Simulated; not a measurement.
**CH2O on AlN (100)**

The task, for AlN: adsorb CH2O from several starts and take the binding apart.

Program: an electronic-structure code. Level of theory: DFT PBE, scalar-relativistic, plane waves, PAW. These are calculated values, not measurements.

2 further runs of the same task are left out: 2 set aside as unsound or not needed.

**1. Starting point**

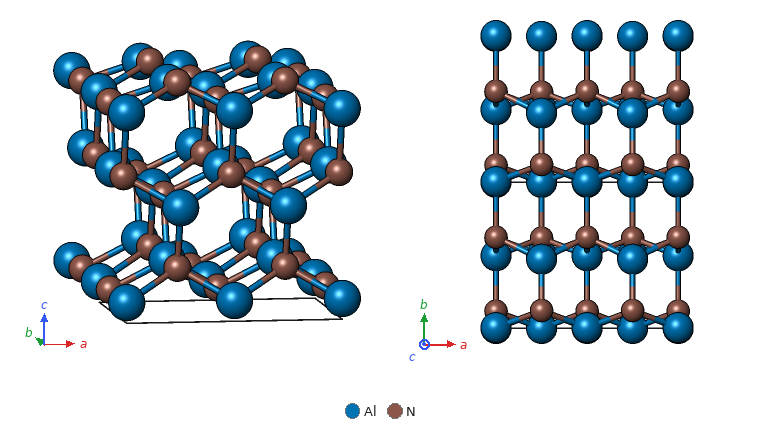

The starting structure, seen from the side (left, normal up) and from above (right) (aluminium blue, nitrogen brown; 1×2 surface cells, with atoms on the cell's edges repeated; the outline under the slab is one cell, and the vacuum is left out).

Coordinates:

```cif
data_structure
_symmetry_space_group_name_H-M 'Pm'
_symmetry_Int_Tables_number 6
_cell_length_a 5.0180
_cell_length_b 3.1302
_cell_length_c 22.3254
_cell_angle_alpha 90.000
_cell_angle_beta 90.000
_cell_angle_gamma 90.000
_cell_volume 350.68
loop_
_atom_site_label
_atom_site_type_symbol
_atom_site_symmetry_multiplicity
_atom_site_Wyckoff_symbol
_atom_site_fract_x
_atom_site_fract_y
_atom_site_fract_z
_atom_site_occupancy
Al1 Al 1 a 0.99827 0.00000 0.35834 1
N1 N 1 a 0.61673 0.00000 0.35834 1
Al2 Al 1 b 0.49827 0.50000 0.39881 1
N2 N 1 b 0.11673 0.50000 0.39881 1
Al3 Al 1 b 0.99827 0.50000 0.47976 1
N3 N 1 b 0.61673 0.50000 0.47976 1
Al4 Al 1 a 0.49609 0.00000 0.51781 1
N4 N 1 a 0.11658 0.00000 0.51874 1
Al5 Al 1 a 0.00415 0.00000 0.60395 1
N5 N 1 a 0.62296 0.00000 0.60117 1
Al6 Al 1 b 0.47212 0.50000 0.62906 1
N6 N 1 b 0.12118 0.50000 0.63836 1
```

Miller indices refer to the conventional cell of the relaxed bulk, P6_3mc (No. 186): a = 3.130 Å, b = 3.130 Å, c = 5.018 Å, α = 90.00°, β = 90.00°, γ = 120.00°.

It is a (100) slab, 6.3 Å thick as cut, with 16 Å of vacuum, in a 2×1 surface cell; its outer planes are AlN (top) and AlN (bottom). An earlier relaxation, lower half held, gave -11081.6973 eV, gap on the mesh 1.47 eV, ionisation potential 5.31 eV (top face), 4.99 eV (bottom face), electron affinity 3.84 eV (top face), 3.52 eV (bottom face), dipole along +c -0.056 e·Å per cell.

**2. CH2O, flat, over a top (N) site**

Contents of input.yaml:

```yaml
crystal:
  lattice:
    - [6.260479125, 0.0, 0.0]
    - [0.0, 5.0179796543, 0.0]
    - [0.0, 0.0, 24.3253562891]
  atoms:
    - { symbol: Al, position: [0.5, 0.9982712825, 0.3288749363] }
    - { symbol: Al, position: [0.0, 0.9982712825, 0.3288749363] }
    - { symbol: "N", position: [0.5, 0.6167287175, 0.3288749363] }
    - { symbol: "N", position: [0.0, 0.6167287175, 0.3288749363] }
    - { symbol: Al, position: [0.75, 0.4982712825, 0.3660222782] }
    - { symbol: Al, position: [0.25, 0.4982712825, 0.3660222782] }
    - { symbol: "N", position: [0.75, 0.1167287175, 0.3660222782] }
    - { symbol: "N", position: [0.25, 0.1167287175, 0.3660222782] }
    - { symbol: Al, position: [0.75, 0.9982712825, 0.440316962] }
    - { symbol: Al, position: [0.25, 0.9982712825, 0.440316962] }
    - { symbol: "N", position: [0.75, 0.6167287175, 0.440316962] }
    - { symbol: "N", position: [0.25, 0.6167287175, 0.440316962] }
    - { symbol: Al, position: [0.0, 0.4960920293, 0.4752369036] }
    - { symbol: Al, position: [0.5, 0.4960920293, 0.4752369036] }
    - { symbol: "N", position: [0.0, 0.1165819618, 0.4760942499] }
    - { symbol: "N", position: [0.5, 0.1165819618, 0.4760942499] }
    - { symbol: Al, position: [0.0, 1.0041493089, 0.554296685] }
    - { symbol: Al, position: [0.5, 1.0041493089, 0.554296685] }
    - { symbol: "N", position: [0.0, 0.6229627751, 0.5517462532] }
    - { symbol: "N", position: [0.5, 0.6229627751, 0.5517462532] }
    - { symbol: Al, position: [0.25, 0.4721229371, 0.5773375529] }
    - { symbol: Al, position: [0.75, 0.4721229371, 0.5773375529] }
    - { symbol: "N", position: [0.25, 0.1211821503, 0.5858756882] }
    - { symbol: "N", position: [0.75, 0.1211821503, 0.5858756882] }
    - { symbol: C, position: [0.75, 0.1211821503, 0.6796050451] }
    - { symbol: O, position: [0.8237650544, -0.1037385705, 0.6796050451] }
    - { symbol: H, position: [0.8560391754, 0.2920592683, 0.6796050451] }
    - { symbol: H, position: [0.5783647663, 0.150320676, 0.6796050451] }
basis:
  ecutwfc: 420
kpoints:
  mp_grid: { grid: [3, 3, 1] }
hamiltonian:
  xc: pbe
scf:
  occupations: { method: gaussian, width: 0.05 }
output:
  forces: true
  eigenvalues: true
  write_density: true
  write_potential: true
  elf: true
  volumetric_format: npy
relax:
  adjacent_minimum: "off"
  f_tol: 0.04
  max_steps: 100
  constraints: [{ sites: [0, 1, 2, 3, 4, 5, 6, 7, 8, 9, 10, 11] }]
efield:
  axis: 3
  dipole_correction: true
  ramp_width: 0.04
```

On the command line:

```sh
$ dft run input.yaml --threads 2 --pin off --max-ram 6144MiB --backend cpu --events-out ev --progress --plain --runs-dir out
```

The session goes on with these runs: CH2O, upright, over a bridge (Al-N) site; CH2O, donor, over a bridge (Al-N) site; the lowest end once more, with its density; the slab alone, frozen as in the lowest end; the molecules alone, frozen as adsorbed.

**Question.** What will these runs give? Wanted: CH2O: lowest end; interaction of the frozen parts; electrons moved above the midplane.

As calculated:

| quantity | value |
| --- | --- |
| CH2O: lowest end | E_ads -2.73 eV, flat start over top N |
| interaction of the frozen parts | -5.39 eV a cell |
| cost of deforming the slab | 0.73 eV |
| cost of deforming and crowding the molecules | 1.93 eV |
| electrons moved above the midplane | +0.116 |

In words: CH2O binds with 2.73 eV a molecule at best. In all 0.99 electrons are rearranged, and 0.12 cross the midplane towards the molecule.

Wall-clock times, where recorded: PBE cell relaxation (4 atoms), 18 s; PBE single point (3 runs, 4 to 28 atoms), 3.6 to 30 s each; PBE relaxation (4 runs, 24 to 28 atoms), 93 s to 23 min each. They ran on 2 threads of Arm Neoverse V1. The times give a sense of scale, and aren't a controlled comparison. The hosts were shared with other jobs. The program was a development build.
